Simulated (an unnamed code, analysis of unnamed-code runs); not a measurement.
# Vibrations at N_O in Al2O3 (R-3c)

Aim: the vibrational modes that N_O brings to Al2O3 (R-3c) at charge 0. Model: a cell of 80 host atoms with 1 O taken out and 1 N put in, relaxed beforehand.

Method: plane-wave PAW DFT, PBE; finite-displacement force constants among the atoms nearest to a defect, the others at rest; PAW set soft_1, in the unnamed code.

### Step 1. Set-up

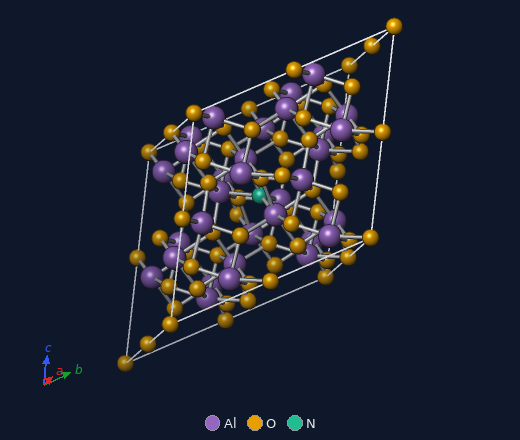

The cell as given, slightly off an axis (aluminium purple, oxygen orange, nitrogen teal). Bonds to atoms that aren't drawn are left out. Some periodic images of atoms are drawn too.

The cell holds 80 atoms: 32 Al, 47 O and 1 N. Its edges and angles: a = 10.361 Å, b = 10.361 Å, c = 10.361 Å, α = 55.3°, β = 55.3°, γ = 55.3°. It derives from Al2O3 (space group R-3c). Nearest the centre at fractional (0.625, 0.278, 0.472): N49 at 0.03 Å, Al41 at 1.91 Å, Al2 at 1.92 Å, Al54 at 2.00 Å, Al53 at 2.01 Å, O80 at 2.59 Å, O16 at 2.59 Å, O58 at 2.68 Å.

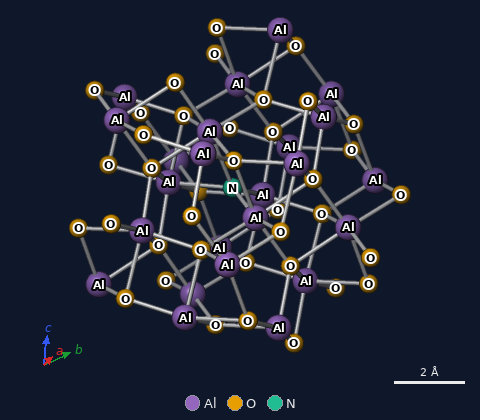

The atoms within 5 Å of the centre.

The cell's shortest repeat is 9.6 Å.

### Step 2. Vibrational modes, charge 0, moment 1

Displacing only the atoms next to the defect is far cheaper than the whole cell and serves for modes that stay there; each atom costs up to six self-consistent solves.

The 13 atoms nearest to the defect's light atom are displaced in turn, the others stay at rest.

File phon.q0_M1/input.yaml:

```yaml
crystal:
  lattice:
    - [4.80788353, 2.77583285, 8.7484142]
    - [-4.80788353, 2.77583285, 8.7484142]
    - [0.0, -5.5516657, 8.7484142]
  atoms:
    - { symbol: Al, position: [0.32291094987, 0.32258582484, 0.32475236286] }
    - { symbol: Al, position: [0.42246585108, 0.42879687197, 0.42317014024] }
    - { symbol: Al, position: [0.07287969858, 0.07399562565, 0.07470098064] }
    - { symbol: Al, position: [0.17685314218, 0.17539887868, 0.17570755018] }
    - { symbol: O, position: [0.22254465541, 0.02765455918, 0.37486430062] }
    - { symbol: O, position: [0.47182254825, 0.12454319045, 0.27825923638] }
    - { symbol: O, position: [0.02918884561, 0.37474900766, 0.22121284042] }
    - { symbol: O, position: [0.37560476637, 0.22157462013, 0.02772265089] }
    - { symbol: O, position: [0.12472992121, 0.27779528675, 0.47223309425] }
    - { symbol: O, position: [0.27755765883, 0.47122164112, 0.12555697982] }
    - { symbol: Al, position: [0.32515622973, 0.32226639548, 0.82282028649] }
    - { symbol: Al, position: [0.42517555191, 0.42531582337, 0.92714137556] }
    - { symbol: Al, position: [0.07526098956, 0.0724513365, 0.57435430921] }
    - { symbol: Al, position: [0.17420236075, 0.17567456515, 0.67756803435] }
    - { symbol: O, position: [0.22039350902, 0.02738757029, 0.8763166615] }
    - { symbol: O, position: [0.46997078797, 0.12154106515, 0.78259160651] }
    - { symbol: O, position: [0.02690911419, 0.37516153597, 0.72237246606] }
    - { symbol: O, position: [0.37105053154, 0.22096729348, 0.5292176629] }
    - { symbol: O, position: [0.12516112276, 0.27770428323, 0.97177078764] }
    - { symbol: O, position: [0.27720410763, 0.4715132256, 0.62498824843] }
    - { symbol: Al, position: [0.3231924588, 0.82396760991, 0.32439136514] }
    - { symbol: Al, position: [0.4263628598, 0.92548007061, 0.42611291791] }
    - { symbol: Al, position: [0.07420771879, 0.5735412516, 0.07388269262] }
    - { symbol: Al, position: [0.1752505568, 0.67614227461, 0.17647918012] }
    - { symbol: O, position: [0.22027236396, 0.5288169976, 0.37527051226] }
    - { symbol: O, position: [0.47022059697, 0.62735293682, 0.27630492614] }
    - { symbol: O, position: [0.02635764007, 0.87544386596, 0.22294711672] }
    - { symbol: O, position: [0.37428796879, 0.72122593142, 0.02877490711] }
    - { symbol: O, position: [0.12429024597, 0.77825871773, 0.47231971385] }
    - { symbol: O, position: [0.27705234046, 0.97144597644, 0.12618307092] }
    - { symbol: Al, position: [0.32348073847, 0.82321843826, 0.82427876133] }
    - { symbol: Al, position: [0.42464078315, 0.92407596243, 0.92876251362] }
    - { symbol: Al, position: [0.07260441866, 0.57431570456, 0.57462302755] }
    - { symbol: Al, position: [0.17657866237, 0.67531429693, 0.67603247843] }
    - { symbol: O, position: [0.2230940368, 0.52707206817, 0.87458441973] }
    - { symbol: O, position: [0.47145977494, 0.6236076503, 0.77821799504] }
    - { symbol: O, position: [0.02906225472, 0.87370521302, 0.72263566933] }
    - { symbol: O, position: [0.37559794582, 0.72083992577, 0.52793822986] }
    - { symbol: O, position: [0.12472777946, 0.77746130927, 0.9725621696] }
    - { symbol: O, position: [0.2777876454, 0.97045010478, 0.62557796637] }
    - { symbol: Al, position: [0.8270068129, 0.32683305882, 0.32122296058] }
    - { symbol: Al, position: [0.92654375485, 0.42526220139, 0.42744606268] }
    - { symbol: Al, position: [0.57406719941, 0.07361681993, 0.07409001057] }
    - { symbol: Al, position: [0.67515237152, 0.17622299282, 0.17726598078] }
    - { symbol: O, position: [0.71900178162, 0.03253663205, 0.37786374093] }
    - { symbol: O, position: [0.97225628582, 0.12503081941, 0.27851146641] }
    - { symbol: O, position: [0.52650223894, 0.37588491454, 0.22013428518] }
    - { symbol: O, position: [0.87385695019, 0.22207969454, 0.02918905406] }
    - { symbol: "N", position: [0.62472621032, 0.28160140636, 0.4684328037] }
    - { symbol: O, position: [0.77924498839, 0.47371515462, 0.12266722458] }
    - { symbol: Al, position: [0.82309279451, 0.32390918717, 0.82454606233] }
    - { symbol: Al, position: [0.92626106098, 0.42563793444, 0.92605382995] }
    - { symbol: Al, position: [0.56717701362, 0.07507664015, 0.58013937221] }
    - { symbol: Al, position: [0.68228279261, 0.16990618698, 0.67493355416] }
    - { symbol: O, position: [0.72283637601, 0.02675061111, 0.87608531902] }
[... 5 lines left out ...]
    - { symbol: Al, position: [0.82428794764, 0.82287152162, 0.32470607342] }
    - { symbol: Al, position: [0.92429843064, 0.92720823992, 0.42774723539] }
    - { symbol: Al, position: [0.57431178451, 0.57387887568, 0.07364783338] }
    - { symbol: Al, position: [0.67514715533, 0.67636455203, 0.17615178536] }
[... 4 lines left out ...]
    - { symbol: O, position: [0.62488962337, 0.77884047646, 0.47205170608] }
    - { symbol: O, position: [0.77799889121, 0.9718007897, 0.12642022561] }
    - { symbol: Al, position: [0.82481153505, 0.82127248695, 0.8259495268] }
    - { symbol: Al, position: [0.9259771954, 0.92574705313, 0.92680679213] }
    - { symbol: Al, position: [0.57429493903, 0.57276412389, 0.57380702615] }
    - { symbol: Al, position: [0.67538815501, 0.67593442366, 0.67640994772] }
    - { symbol: O, position: [0.7210972101, 0.52826359593, 0.87501820696] }
    - { symbol: O, position: [0.9724003999, 0.62384817542, 0.77857117119] }
    - { symbol: O, position: [0.52662672828, 0.87393383011, 0.72327702234] }
    - { symbol: O, position: [0.87385019045, 0.72230330476, 0.5284473648] }
    - { symbol: O, position: [0.62472923302, 0.77796397437, 0.97206014241] }
    - { symbol: O, position: [0.77948369809, 0.96745313723, 0.62846643667] }
  host:
    repeats: [2, 2, 2]
    atoms:
      - { symbol: Al, position: [0.64788771, 0.64788771, 0.64788771] }
      - { symbol: Al, position: [0.85211229, 0.85211229, 0.85211229] }
      # ... 8 more atoms of the perfect host
basis:
  ecutwfc: 420
  xc_grid: 2
hamiltonian:
  xc: pbe
  pseudopotentials: { kind: paw, paw: { folder: soft_1 } }
kpoints:
  mp_grid: { grid: [1, 1, 1] }
magnetization:
  spin_polarized: true
  initial_magnetization: 1
  spin_locking: { lock_magnetization: hard }
scf:
  occupations: { method: fermi_dirac, width: 0.01 }
  max_iter: 100
output: {}
checkpoint:
  read: "../q0_M1.relax_smeared.run"
  write: "../phon.q0_M1.run"
  compress: false
  write_wavefunctions: false
  write_every: 100000
phonons:
  supercell: [1, 1, 1]
  displaced_sites: [1, 15, 17, 40, 44, 46, 48, 52, 53, 56, 57, 64, 79]
```

On the command line:

```bash
> dft run input.yaml --threads 4 --pin off --max-ram 11304MiB --backend cpu --events-out ev --progress --plain --runs-dir out
```

Numbers of over 12 decimals in the logs are rounded to 6 here.

Log:

```text
[... repeated set-up lines and file paths are left out, and long positions are rounded to six places ...]
Warning: at least one further symmetry operation maps every atom of the structure, as the run holds it, onto an atom to within 2.67e-5 (fractional), and is not used: no operation is sought that the atoms, as the run holds them, miss by more than 2.00e-5, [...]
Engine: dft, aarch64-unknown-linux-gnu
Pseudopotentials: kind: paw
Pseudopotential: Al, paw, valence charge 3, recommended cutoff 420 eV (normal), soft_1/Al.paw
Pseudopotential: O, paw, valence charge 6, recommended cutoff 420 eV (normal), soft_1/O.paw
Pseudopotential: N, paw, valence charge 5, recommended cutoff 420 eV (normal), soft_1/N.paw
Functional definition: PBE
  parameter kappa = 0.804
  parameter beta = 0.066725
  exchange = pbe_x(kappa = kappa, mu = beta*pi^2/3)
  correlation = pbe_c(beta = beta)
Crystal: 80 atoms, lattice volume = 700.532 Å³
Basis set: ecut = 420 eV, 13721 PW (Γ), exchange–correlation on 144×144×144 points (8 copies of the dense FFT grid, shifted against one another)
Bands: 272, of which v1, the nominal top of the filled ones, is band 192 counted from 1 (191 counted from 0)
Symmetry: 1 space group operations
k-points: 1
Non-local potential: Al, projectors of the file, l = 0: 2, l = 1: 2, l = 2: 1
Non-local potential: O, projectors of the file, l = 0: 2, l = 1: 2, l = 2: 1
Non-local potential: N, projectors of the file, l = 0: 2, l = 1: 2, l = 2: 1
PAW form: soft (Blöchl's): semilocal exchange-correlation on the pseudo side does not see the compensation charge
PAW one-centre angular grid: Al, 110 points (default); XC on 64 Gauss nodes
PAW one-centre angular grid: O, 110 points (default); XC on 64 Gauss nodes
PAW one-centre angular grid: N, 110 points (default); XC on 64 Gauss nodes
Initial density: read from a saved state, or passed on in memory by an earlier SCF of this step, an earlier step, the calling program or the single point that the run made first
Starting moments: Σ|m| = 1 μB on 80 of 80 sites; this step starts from the density that it was given
Initial wavefunctions: those read from a saved state, or passed on in memory by an earlier step or the calling program
Functional: x = pbe(κ = 0.804, μ = 0.219515), c = pbe(β = 0.066725)
iter 1 solved again at ethr=4.43e-12 eV; its pass at ethr=3.10e-3 eV (dr2=1.70e-8 eV) is discarded
SCF iter   1: F=—  HF=-44370.355467 eV  |F-HF|=—  |Δ(HF+E_count)|=         —  Δρ=1.18e-6 (↑8.19e-7 ↓1.18e-6)  dr2=1.69e-8  dr2_m=1.63e-9  M=1.000 μB ∫|m|=1.076 μB  β_m=0.30  ethr=4.43e-12  ⟨swp⟩=2.0  Hψ=1513  notcnv=0
preconditioner: auto → Resta (q_TF=auto, 2.467 Å⁻¹)  ε∞=3.6  [insulator: Δε(μ)=1.168 eV  Ē_g=17.139 eV  σ=0.010 eV  W_gap=1.00  n_scr=174 (ndim 8)  ℏωp=27.5 eV  f_vac=0.000  D(μ)=0.00/eV (n_scr^D=0)  ε∞_Penn≈3.6]
spin=Collinear: Resta preconditioning applied to the charge; magnetization (m = ρ↑ − ρ↓) channel mixes plain (no charge-response kernel on spin).
SCF iter   2: F=—  HF=-44370.355467 eV  |F-HF|=—  |Δ(HF+E_count)|=   1.69e-9  Δρ=7.66e-7 (↑4.00e-7 ↓7.66e-7)  dr2=5.09e-9  dr2_m=1.03e-9  M=1.000 μB ∫|m|=1.076 μB  β_m=0.46  ethr=4.41e-12  ⟨swp⟩=2.0  Hψ=691  notcnv=0
SCF iter   3: F=—  HF=-44370.355467 eV  |F-HF|=—  |Δ(HF+E_count)|=  8.15e-10  Δρ=3.93e-7 (↑1.79e-7 ↓3.93e-7)  dr2=1.15e-9  dr2_m=3.18e-10  M=1.000 μB ∫|m|=1.076 μB  β_m=0.73  ethr=1.33e-12  ⟨swp⟩=2.0  Hψ=833  notcnv=0
SCF iter   4: F=—  HF=-44370.355467 eV  |F-HF|=—  |Δ(HF+E_count)|=  4.95e-10  Δρ=7.09e-8 (↑6.41e-8 ↓7.09e-8)  dr2=9.34e-11  dr2_m=2.91e-12  M=1.000 μB ∫|m|=1.076 μB  β_m=0.65  ethr=1.00e-12  ⟨swp⟩=2.0  Hψ=833  notcnv=0
SCF iter   5: F=-44370.355467 eV  HF=-44370.355467 eV  |F-HF|=7.28e-12  |Δ(HF+E_count)|=    0.00e0  Δρ=2.03e-8 (↑1.62e-8 ↓2.03e-8)  dr2=5.41e-12  dr2_m=5.06e-13  M=1.000 μB ∫|m|=1.076 μB  ethr=1.00e-12  ⟨swp⟩=4.0  Hψ=1228  notcnv=0
[...]
SCF 14 converged in 8 iterations: F = -44370.355412 eV  dr2 = 2.16e-12
[...]
SCF 75 converged in 4 iterations: F = -44370.355409 eV  dr2 = 1.53e-12
[...]
SCF 76 converged in 8 iterations: F = -44370.355416 eV  dr2 = 2.86e-12
[...]
SCF 77 converged in 4 iterations: F = -44370.355411 eV  dr2 = 1.64e-12
[...]
SCF 78 converged in 8 iterations: F = -44370.355420 eV  dr2 = 2.91e-12
[...]
SCF 79 converged in 4 iterations: F = -44370.355415 eV  dr2 = 9.35e-13
SCF converged after 5 iterations
Magnetization: 1.0000 μB (192.0000 up, 191.0000 down)
Absolute magnetization: 1.0778 μB (∫|ρ↑−ρ↓|, with the PAW one-centre terms)
Spin contamination: 0.0025 ħ² per cell (⟨S²⟩ above its minimum at these occupations)
Per-site moments (μB) at R_I (Å): [(4.341783965627377e-7, 0.768563), (-0.000819037, 0.774990), (-9.004067173891336e-6, 0.772461), [... 77 left out ...]
Free energy (F): -44370.355467 eV
Harris-Foulkes:  -44370.355467 eV  (|F-HF|=7.28e-12)
Internal energy: -44370.355467 eV  (E = F + TS)
E sigma→0 (E₀):  -44370.355467 eV
Fermi energy:    8.427555 (↑ 10.447126, ↓ 8.427555) eV
--- Per-component energies (eV) ---
  E_band       = 422.994800
  E_kinetic    = 9052.970920
  E_local      = -15780.538290  (includes V_loc(G=0)·N_el)
  E_nonlocal   = 2785.747117
  E_hartree    = 5991.906039
  E_xc         = -4714.221088
  E_vxc        = -5417.502997  (∫ρ·V_xc dr)
  E_paw        = -22822.699965  (= ΣΔE_a)
  E_vpaw       = -2201.532121  (= ΣTr[D̂ρ^β])
  E_aug_tail   = 0.038065  (compensation charges beyond the density's cutoff)
  E_ewald      = -18883.558266
  E_smearing   = -0.000000  (= −TS)
  E_closure    = -0.000000  (closes the sum)
  Σ components = -44370.355467   (vs F -44370.355467, Δ=0.00e0)
--- Forces (eV/Å), atoms counted from 1 ---
  atom   1  Al    -0.00051200     0.00011379     0.00016559
  atom   2  Al    -0.00264915    -0.00106608     0.00072859
  [... 13 atoms left out ...]
  atom  16  O      0.00049986    -0.00106226    -0.00006734
  [... 1 atom left out ...]
  atom  18  O     -0.00070974     0.00034951    -0.00129988
  [... 22 atoms left out ...]
  atom  41  Al    -0.00012430     0.00187852     0.00004384
  [... 7 atoms left out ...]
  atom  49  N      0.00175942    -0.00161956     0.00032727
  [... 3 atoms left out ...]
  atom  53  Al    -0.00093714     0.00100754    -0.00645387
  atom  54  Al     0.00010761    -0.00013602     0.00621449
  [... 2 atoms left out ...]
  atom  57  O     -0.00056448    -0.00086659     0.00194513
  atom  58  O      0.00025350     0.00084974     0.00117479
  [... 21 atoms left out ...]
  atom  80  O      0.00145946    -0.00268871     0.00055246
  max |Σ_I F_I| component: 9.75e-7 eV/Å
--- Band table (eV) ---
  k-point 0 ↑: bands = ["-11.6444", "-10.7135", "-10.7009", "-10.5841", [... 264 left out ...] "20.1772", "20.1970", "20.2188", "20.3225"]
  k-point 0 ↓: bands = ["-11.6378", "-10.7069", "-10.6962", "-10.5817", [... 264 left out ...] "20.1915", "20.2098", "20.2390", "20.3416"]
--- Phonons: 78 displaced members + reference (amplitude 0.0025 Å, Σ member SCF iterations 484) ---
  symmetry images taken by strict's conditions (phonons.symmetry_images: auto; settled by no image being taken that strict refuses)
  force constants formed among 13 of 80 sites (Al 1, O 15, O 17, Al 40, O 44, O 46, N 48, Al 52, Al 53, O 56, O 57, O 64, O 79); the other 67 at rest. The modes move the named sites alone.
  the frequencies, the zero-point energy and the sums are of the block with the acoustic sum rule laid on its rows. Row sums over every site: 1.6e-4 eV/Å² at the most
  transpose residual: 1.5e-4 eV/Å²
  largest component of a force at the reference: 6.5e-3 eV/Å on a named site, 1.8e-3 eV/Å on a site at rest
  frequencies among the named sites at Γ of the cell (cm⁻¹): 263.97 312.64 314.33 340.93 344.81 358.22 375.53 380.05 382.10 388.73 397.59 413.74 418.80 419.63 440.90 441.21 454.96 455.05 464.71 474.07 498.79 505.06 510.58 513.86 540.13 545.72 551.46 582.99 [...]
  unstable modes among the named sites: 0
  frequencies as built, with no sum rule (cm⁻¹): 263.97 312.64 314.33 340.93 344.81 358.22 375.53 380.05 382.10 388.73 397.59 413.74 418.80 419.63 440.90 441.21 454.96 455.05 464.71 474.07 498.79 505.06 510.58 513.85 540.13 545.72 551.46 582.99 586.96 592.17 [...]
  zero-point energy: 1.190578 eV/cell   skipped modes (ω ≤ 0): 0
  not written: the harmonic force-constant file, the file of eigenvectors (these modes' are written with the force constants), the density of states and the dispersion, which are of every site
```

Wall time 11 min (4 threads of Arm Neoverse V1, shared host); peak memory 1.5 GiB; 44 min of CPU time.

Frequencies (cm⁻¹): 264, 313, 314, 341, 345, 358, 376, 380, 382, 389, 398, 414, 419, 420, 441, 441, 455, 455, 465, 474, 499, 505, 511, 514, 540, 546, 551, 583, 587, 592, 600, 613, 634, 645, 646, 667, 670, 709, 751.

The highest modes, neighbours within 0.3 cm⁻¹ together, with the atoms that hold the largest share of the mass-weighted motion:

| mode (cm⁻¹) | modes | mostly on | share |
| --- | --- | --- | --- |
| 751 | 1 | N49 | 0.69 |
| 709 | 1 | 6 O atoms | 0.62 |
| 670 | 1 | 4 O atoms | 0.90 |
| 667 | 1 | 4 O atoms | 0.86 |
| 646 | 1 | 8 O atoms | 0.88 |
| 645 | 1 | 4 O atoms | 0.79 |
| 634 | 1 | 4 O atoms | 0.61 |
| 613 | 1 | 6 O atoms | 0.83 |
| 600 | 1 | 6 O atoms | 0.79 |
| 592 | 1 | 6 O atoms | 0.90 |
| 587 | 1 | 8 O atoms | 0.91 |
| 583 | 1 | 8 O atoms | 0.81 |

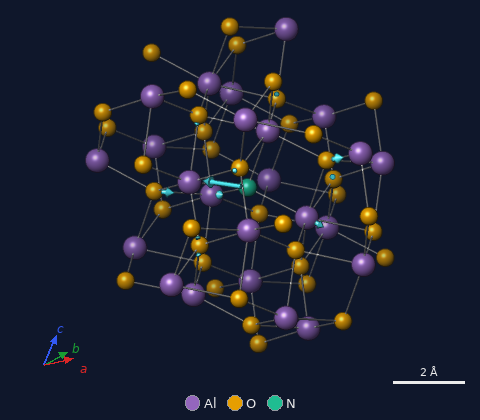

Displacements in the mode at 751 cm⁻¹; arrows are exaggerated.

The same force constants with one atom's mass changed (harmonic; one of equivalent atoms and modes; a selection: the three modes with most weight on each atom were tried, and rows pass where the shift fits the atom's share).

| atom | mass (u) | new mass (u) | mode (cm⁻¹) | with the new mass (cm⁻¹) | old over new |
| --- | --- | --- | --- | --- | --- |
| N49 | 14.007 | 15.000 | 751 | 734 | 1.023 |
| N49 | 14.007 | 15.000 | 552 | 547 | 1.008 |
| N49 | 14.007 | 15.000 | 345 | 342 | 1.009 |

### Step 3. Summary of results

```yaml
atoms_displaced: 13
highest_modes: 751, 709, 670, 667 cm⁻¹
highest_mode_lies_on: N49, share 0.69
```

What this shows: The highest mode among the displaced atoms lies at 751 cm⁻¹, with a share of 0.69 on N49. No mode lies more than 3 % above the host's highest zone-centre mode (863 cm⁻¹, from a linear-response run of the host's unit cell, which may be at another functional or a lower cutoff, so it is good to some per cent); those near or below it would mix with host modes that the held atoms shut out, so they aren't local modes for certain. In the relaxed cell the nearest neighbours of N49 are Al2 at 1.90 Å, Al41 at 1.90 Å and Al54 at 2.03 Å. Limits: harmonic modes at zero temperature, the far atoms held, one cell of 80 atoms sampled at the zone centre, and PBE's own bond lengths, which move frequencies by a few per cent.

[Logs are printed without paths, hosts, clocks, repeated set-up lines and the standing remarks that a program may print on its own settings, such as how far it seeks lower states.]

[Hosts, paths, dates, database ids (printed as entryN), source tags and the programs' standing remarks are cut or masked in the printed files.]

[For some hosts the program warned that the k-mesh of the response run may be too coarse for force constants and the static dielectric constant; such warnings are not shown here.]
